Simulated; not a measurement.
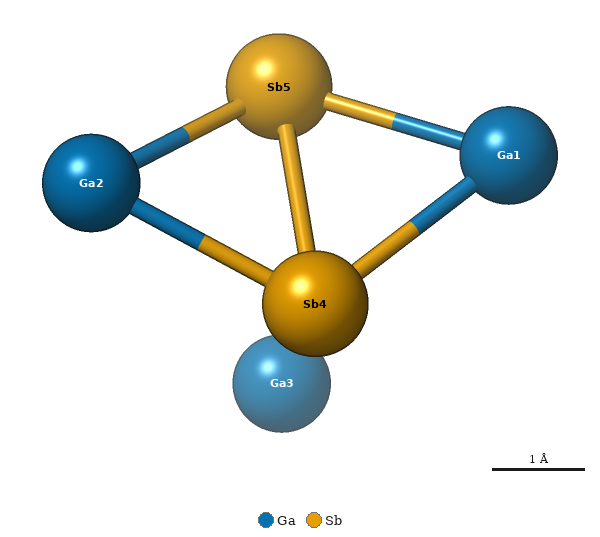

Fig. 1: The structure as given in the input (ball-and-stick view, seen at a tilt; atoms are numbered from 1 in the order of the input). Sticks mark near contacts. Bond lengths as drawn: Ga–Sb 2.74 to 2.78 Å and Sb–Sb 2.92 Å.

Single-point calculation of Ga$_{3}$Sb$_{2}$ (charge +1)

- system: Ga$_{3}$Sb$_{2}$, charge +1, multiplicity 3
- method: UHF-MP2, frozen core/def2-TZVP

The geometry comes from this level: r2SCAN-D4/def2-SVP.

Input
```yaml
crystal:
  periodic: [false, false, false]
  atoms:
    - {symbol: Ga, position_ang: [0.312392, -0.427229, 2.396699]}
    - {symbol: Ga, position_ang: [-1.732985, -0.156370, -1.721191]}
    - {symbol: Ga, position_ang: [2.109622, 0.801822, -1.010741]}
    - {symbol: Sb, position_ang: [0.248663, -1.386192, -0.210008]}
    - {symbol: Sb, position_ang: [-0.937693, 1.167969, 0.545241]}
basis:
  gaussian: {orbitals: def2-TZVP, initial_orbitals: start.molden}
total_charge: 1
magnetization: {spin_polarized: true, initial_magnetization: 2}
correlation: {method: mp2}
scf: {omitted_lower_state_checks: [starts]}
output: {orbitals: {seedname: orbitals}}
```

Run on 4 threads of Arm Neoverse V1, 23 GiB of memory available, shared host.

Launched with:
```bash
dft run in.yaml --threads 4 --pin off --events-out ev --progress --plain --max-ram 4787MiB
```

Output
```
Functional definition: HF
  name "HF"
  cite "Fock, Z. Phys. 61, 126 (1930) doi:10.1007/BF01340294"
  parent pbe
  exchange = exact_x
  correlation = 0
these checks for a lower state are left out or cut short: starts
1891 factors; integrals over basis functions are off by at most 7.7e-4 eV
mean field evaluation 1: about -170018.9596 eV, gradient 2.8e1 eV
mean field evaluation 2: about -170020.4013 eV, gradient 1.8e0 eV
mean field evaluation 4: about -170020.5006 eV, gradient 1.1e-2 eV
mean field evaluation 8: about -170020.5165 eV, gradient 2.2e-6 eV
mean field -170020.51645939 eV, -6248.1387358373 hartree, gradient 4.8e-6 eV, S^2 2.185237; 0 other end points of the search recorded, 0 dependent functions left out
35 core orbitals not correlated: weight in the atoms' cores, before any rotation towards them, 1.000 or more for the frozen orbitals, at most 0.000 for the correlated occupied ones
reference -170020.51645939 eV, -6248.1387358373 hartree; 35, 33 occupied and 174, 176 virtual orbitals, 1891 factors
second order -34.90094577 eV of doubles, -0.00000000 eV of singles
Total energy: -170055.41740516 eV, -6249.4213219375 hartree
Checks for a lower state left out: starts
```

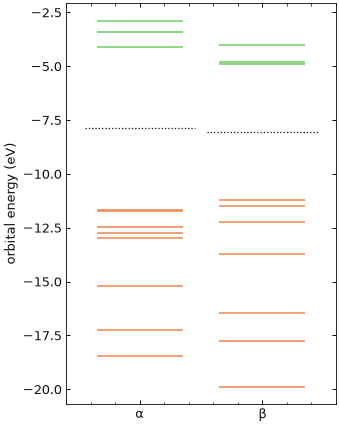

Fig. 2: Orbital energies near the frontier for α and β spins; the dotted line parts filled from empty levels, and levels within 0.02 eV of each other stand side by side. α: highest filled −11.65 eV, lowest empty −4.11 eV, 7.54 eV apart; β: highest filled −11.19 eV, lowest empty −4.89 eV, 6.30 eV apart.

Key numbers

- outcome: converged
- total energy: −170055.4174 eV
- mean-field energy: −170020.5165 eV
- ⟨S²⟩: 2.185
- SCF solution under orbital rotations: stable
- HOMO (either spin): −11.19 eV
- LUMO (either spin): −4.89 eV
- wall time: 34 s (CPU time 2.2 min)
- peak memory: 1.3 GiB
